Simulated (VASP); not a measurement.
# ScAgTe4Pb2: the relaxed cell at several levels, part 3 of 5

Aim: relax ScAgTe4Pb2 with several functionals, and compare the cells. The cell is invented: it takes the structure of a Materials Project entry for AgSbPb2S4 (space group 139 there), with some of its atoms replaced by other elements, volume scaled by an estimate. It may not be a known or stable phase.

VASP 6.6.1, plane waves and PAW; the level of theory is named at each step.

So far. Step 2 (Rough relaxation of the start cell): It ends with forces under 0.001 eV/Å and a pressure of -0.01 GPa. Step 3 (Second relaxation): It ends with a largest force of 0.018 eV/Å and a pressure of -0.04 GPa.

## (4) Relaxation with PBE

Level of this step: PBE; plane waves and PAW (Pb_d, Te, Ag, Sc_sv); invented cell (VASP).

Properties are meant for the cell that this level of theory prefers, so cell and atoms are relaxed first (ISIF = 3) until forces and stress are small; EDIFFG sets the threshold.

The input, INCAR:

```
SYSTEM = ScAgTe4Pb2
PREC = Accurate
ENCUT = 520
EDIFF = 1E-06
NELM = 100
ISMEAR = -1
SIGMA = 0.05
LREAL = .FALSE.
ALGO = Normal
GGA = PE
NBANDS = 45
LORBIT = 11
LWAVE = .FALSE.
LCHARG = .FALSE.
KPAR = 4
IBRION = 2
NSW = 60
ISIF = 3
EDIFFG = -0.01
```

The input, POSCAR:

```
ScAgTe4Pb2
1.0
   -3.1359448025      3.1359448025      6.4460140662
    3.1359448025     -3.1359448025      6.4460140662
    3.1359448025      3.1359448025     -6.4460140662
Pb Te Ag Sc
2 4 1 1
Direct
    0.2500000000      0.7500000000      0.5000000000
    0.7500000000      0.2500000000      0.5000000000
    0.0000000000      0.5000000000      0.5000000000
    0.2748415083      0.2748415083      0.0000000000
    0.5000000000      0.0000000000      0.5000000000
    0.7251584917      0.7251584917      0.0000000000
    0.0000000000      0.0000000000      0.0000000000
    0.5000000000      0.5000000000      0.0000000000
```

The input, KPOINTS:

```
Automatic mesh
0
Gamma
5 5 5
0 0 0
```

PAW data sets: Pb_d, Te, Ag and Sc_sv (PBE family, release 64).

Run with:

```
$ mpirun -np 4 vasp_std
```

The log of the run:

```text
[... set-up lines as in an earlier step ...]
 entering main loop
       N       E                     dE             d eps       ncg     rms          rms(c)
DAV:   1     0.818058134792E+03    0.81806E+03   -0.31547E+04  1628   0.155E+03
DAV:   2     0.727893346193E+02   -0.74527E+03   -0.73365E+03  1620   0.448E+02
DAV:   3    -0.284559877369E+02   -0.10125E+03   -0.98261E+02  2211   0.180E+02
DAV:   4    -0.347317250368E+02   -0.62757E+01   -0.62306E+01  2328   0.474E+01
DAV:   5    -0.350330648654E+02   -0.30134E+00   -0.30060E+00  2664   0.110E+01    0.923E+00
DAV:   6    -0.326530092474E+02    0.23801E+01   -0.76772E+00  2416   0.164E+01    0.529E+00
DAV:   7    -0.326417671579E+02    0.11242E-01   -0.83893E-01  2276   0.399E+00    0.297E+00
DAV:   8    -0.326342874746E+02    0.74797E-02   -0.11322E-01  2443   0.190E+00    0.114E+00
DAV:   9    -0.326361369031E+02   -0.18494E-02   -0.36557E-02  2416   0.132E+00    0.311E-01
DAV:  10    -0.326348428248E+02    0.12941E-02   -0.12557E-02  2256   0.747E-01    0.176E-01
DAV:  11    -0.326348496375E+02   -0.68128E-05   -0.12531E-03  2286   0.240E-01    0.824E-02
DAV:  12    -0.326348997043E+02   -0.50067E-04   -0.22704E-04  2371   0.928E-02    0.148E-02
DAV:  13    -0.326348965535E+02    0.31509E-05   -0.31811E-05  2323   0.363E-02    0.107E-02
DAV:  14    -0.326348967877E+02   -0.23421E-06   -0.27609E-06  1777   0.764E-03
   1 F= -.32634897E+02 E0= -.32634456E+02  d E =-.326349E+02
 curvature:   0.00 expect dE= 0.000E+00 dE for cont linesearch  0.000E+00
 trial: gam= 0.00000 g(F)=  0.828E-04 g(S)=  0.673E-05 ort = 0.000E+00 (trialstep = 0.100E+01)
 search vector abs. value=  0.895E-04
 bond charge predicted
       N       E                     dE             d eps       ncg     rms          rms(c)
DAV:   1    -0.326349992861E+02   -0.10273E-03   -0.35631E-03  1866   0.400E-01    0.412E-02
DAV:   2    -0.326349787067E+02    0.20579E-04   -0.23967E-04  2328   0.119E-01    0.180E-02
DAV:   3    -0.326349685741E+02    0.10133E-04   -0.26051E-05  2276   0.426E-02    0.828E-03
DAV:   4    -0.326349660265E+02    0.25476E-05   -0.45955E-06  1731   0.157E-02    0.285E-03
DAV:   5    -0.326349653588E+02    0.66773E-06   -0.85347E-07  1169   0.759E-03
   2 F= -.32634965E+02 E0= -.32634522E+02  d E =-.685711E-04
[...]
3 F= -.32635000E+02 E0= -.32634553E+02  d E =-.103419E-03
[...]
4 F= -.32635050E+02 E0= -.32634606E+02  d E =-.499537E-04
 ZBRENT: can't locate minimum, use default step
 trial-energy change:   -0.000050  1 .order   -0.000051   -0.000052   -0.000051
 step:   1.8521(harm= 17.7568)  dis= 0.00407  next Energy=   -32.635996 (dE=-0.996E-03)
 bond charge predicted
       N       E                     dE             d eps       ncg     rms          rms(c)
DAV:   1    -0.326357316419E+02   -0.68192E-03   -0.29564E-02  1776   0.138E+00    0.145E-01
DAV:   2    -0.326352716323E+02    0.46001E-03   -0.21917E-03  2142   0.427E-01    0.573E-02
DAV:   3    -0.326351765006E+02    0.95132E-04   -0.29089E-04  2243   0.134E-01    0.341E-02
DAV:   4    -0.326351582436E+02    0.18257E-04   -0.62123E-05  2403   0.690E-02    0.140E-02
DAV:   5    -0.326351571839E+02    0.10597E-05   -0.17039E-05  2039   0.241E-02    0.538E-03
DAV:   6    -0.326351577639E+02   -0.58004E-06   -0.24255E-06  1327   0.134E-02
   5 F= -.32635158E+02 E0= -.32634720E+02  d E =-.157557E-03
 curvature:  -3.03 expect dE=-0.146E-03 dE for cont linesearch -0.389E-04
 trial: gam=-0.09494 g(F)=  0.181E-05 g(S)=  0.465E-04 ort = 0.564E-04 (trialstep = 0.741E+00)
 search vector abs. value=  0.398E-04
 reached required accuracy - stopping structural energy minimisation
```

Elapsed: 6.7 min, on 4 MPI ranks of AMD EPYC 7R43, shared host; peak memory 2.6 GiB.

From OUTCAR (step 4):

```text
  LATTYP: Found a body centered tetragonal cell.
 ALAT       =     6.2718896050
 C/A-ratio  =     2.0555253591

The static configuration has the point symmetry D_4h.

 Found     18 irreducible k-points:

   k-points           NKPTS =     18   k-points in BZ     NKDIM =     18   number of bands    NBANDS=     45

   dimension x,y,z NGX =    60 NGY =   60 NGZ =   60
   dimension x,y,z NGXF=   120 NGYF=  120 NGZF=  120

   ENCUT  =  520.0 eV  38.22 Ry    6.18 a.u.  14.55 14.55 14.55*2*pi/ulx,y,z

   NELECT =      74.0000    total number of electrons

 E-fermi :   5.7781

 k-point     1 :       0.0000    0.0000    0.0000
  band No.  band energies     occupation
    ...
     33       2.9373      2.00000
     34       4.4969      2.00000
     35       4.4969      2.00000
     36       4.4974      2.00000
     37       4.9550      2.00000
     38       5.9071      0.14089
     39       6.0688      0.00596
     40       6.2905      0.00007
     41       6.2905      0.00007
     42       6.3890      0.00001
    ...

 k-point     2 :       0.2000    0.0000   -0.0000
  band No.  band energies     occupation
    ...
     33       3.6224      2.00000
     34       4.0053      2.00000
     35       4.2732      2.00000
     36       4.4033      2.00000
     37       4.5376      2.00000
     38       6.2731      0.00010
     39       6.2969      0.00006
     40       6.3767      0.00001
     41       6.4798      0.00000
     42       6.6321      0.00000
    ...

  Total        0.0321808      0.0321808     -0.0751053      0.0000000      0.0000000      0.0000000
  in kB        0.2034599      0.2034599     -0.4748456      0.0000000      0.0000000      0.0000000
  external PRESSURE =      -0.0226419 kB  Pullay stress =       0.0000000 kB

  energy-cutoff  :      520.00
  volume of cell :      253.41
      direct lattice vectors                 reciprocal lattice vectors
    -3.135800118  3.135800118  6.442757321     0.000000000  0.159448938  0.077606524
     3.135800118 -3.135800118  6.442757321     0.159448938  0.000000000  0.077606524
     3.135800118  3.135800118 -6.442757321     0.159448938  0.159448938  0.000000000

 POSITION                                       TOTAL-FORCE (eV/Angst)
 -----------------------------------------------------------------------------------
      3.13580     -0.00000      3.22138        -0.000000     -0.000000     -0.000000
     -0.00000      3.13580      3.22138        -0.000000     -0.000000     -0.000000
      3.13580      0.00000      0.00000        -0.000000     -0.000000     -0.000000
      0.00000      0.00000      3.53400         0.000000      0.000000     -0.004334
      0.00000      3.13580      0.00000        -0.000000     -0.000000     -0.000000
      0.00000      0.00000      9.35151         0.000000      0.000000      0.004334
      0.00000      0.00000      0.00000        -0.000000     -0.000000     -0.000000
      0.00000      0.00000      6.44276        -0.000000     -0.000000     -0.000000
 -----------------------------------------------------------------------------------
    total drift:                               -0.000000     -0.000000      0.000000

  FREE ENERGIE OF THE ION-ELECTRON SYSTEM (eV)
  ---------------------------------------------------
  free  energy   TOTEN  =       -32.6351577639 eV

  energy  without entropy=      -32.6342831765  energy(sigma->0) =      -32.63472047

 total charge
# of ion       s       p       d       tot
------------------------------------------
    1        1.456   0.599   9.838  11.893
    2        1.456   0.599   9.838  11.893
    3        1.361   2.005   0.016   3.383
    4        1.369   2.042   0.021   3.432
    5        1.361   2.005   0.016   3.383
    6        1.369   2.042   0.021   3.432
    7        0.266   0.130   9.290   9.686
    8        2.169   6.092   0.907   9.168
--------------------------------------------------
tot         10.808  15.514  29.948  56.270

[... 2 parts as in an earlier step ...]

[... 7 further parts left out ...]
```

CONTCAR:

```
ScAgTe4Pb2
   1.00000000000000
    -3.1358001180956174    3.1358001180956174    6.4427573211382416
     3.1358001180956174   -3.1358001180956174    6.4427573211382416
     3.1358001180956174    3.1358001180956174   -6.4427573211382416
  Pb              Te              Ag              Sc
     2     4     1     1
Direct
     0.2500000000000000    0.7500000000000000    0.5000000000000000
     0.7500000000000000    0.2500000000000000    0.5000000000000000
     0.0000000000000000    0.5000000000000000    0.5000000000000000
     0.2742616773589545    0.2742616773589545    0.0000000000000000
     0.5000000000000000    0.0000000000000000    0.5000000000000000
     0.7257383226410455    0.7257383226410455    0.0000000000000000
     0.0000000000000000    0.0000000000000000    0.0000000000000000
     0.5000000000000000    0.5000000000000000    0.0000000000000000
```

The steps of the relaxation:

```csv
step,energy less that of the first step (eV),largest force (eV/Å),pressure (GPa),volume (Å³)
1,0.0000,0.0293,0.01,253.56
2,-0.0001,0.0208,-0.01,253.62
3,-0.0001,0.0096,-0.03,253.70
4,-0.0002,0.0083,-0.03,253.63
5,-0.0003,0.0043,0.00,253.41
```

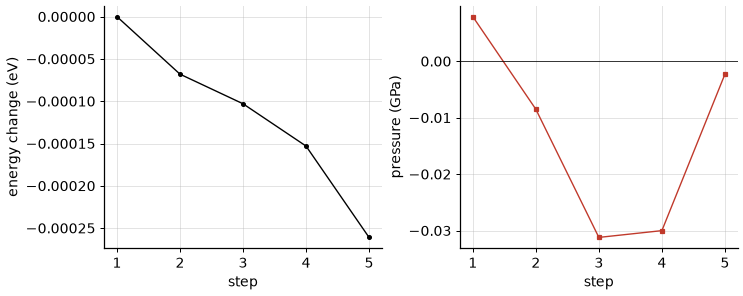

Energy and pressure along the relaxation.

```csv
"conventional cell, symmetrised",before,after,change
a (Å),6.272,6.272,-0.0 %
b (Å),6.272,6.272,-0.0 %
c (Å),12.892,12.886,-0.1 %
volume (Å³/atom),31.70,31.68,-0.1 %
```

Final coordinates:

```xyz
8
Lattice="-3.1358 3.1358 6.4428 3.1358 -3.1358 6.4428 3.1358 3.1358 -6.4428" Properties=species:S:1:pos:R:3 pbc="T T T"
Pb    3.1358    0.0000    3.2214
Pb    0.0000    3.1358    3.2214
Te    3.1358    0.0000    0.0000
Te    0.0000    0.0000    3.5340
Te    0.0000    3.1358    0.0000
Te    0.0000    0.0000    9.3515
Ag    0.0000    0.0000    0.0000
Sc    0.0000    0.0000    6.4428
```

This step gave:

| Property | Result |
| --- | --- |
| irreducible k-points | 18 |
| free energy (TOTEN) | -32.64 eV |
| energy at zero smearing | -32.63 eV |
| Fermi energy | 5.778 eV |
| pressure | -0.002264 GPa |
| valence top at k | 0.4, 0.4, 0 |
| conduction bottom at k | 0, 0, 0 |
| least direct gap at k | 0.4, 0.4, 0 |
| SCF cycles over all ionic steps | 36 |
| gap on the k-mesh | 0.3509 eV |
| least direct gap on the k-mesh | 0.9047 eV |

It ends with a largest force of 0.004 eV/Å and a pressure of 0.00 GPa. The conventional cell has a = 6.272 and c = 12.886 Å.

(Continued in part 4 of 5.)

[Lines on the potential files, build, host, timing and source positions are cut from VASP's logs without a mark.]

[Logs are printed without paths, hosts, clocks, repeated set-up lines and the standing remarks that a program may print on its own settings, such as how far it seeks lower states.]

[Hosts, paths, dates, database ids (printed as entryN), source tags and the programs' standing remarks are cut or masked in the printed files.]

[A measured line is paired with the nearest computed mode of its activity, which favours agreement.]

[In band tables of VASP the shares of atoms and orbitals are scaled to a sum of 1 inside the atoms' spheres.]
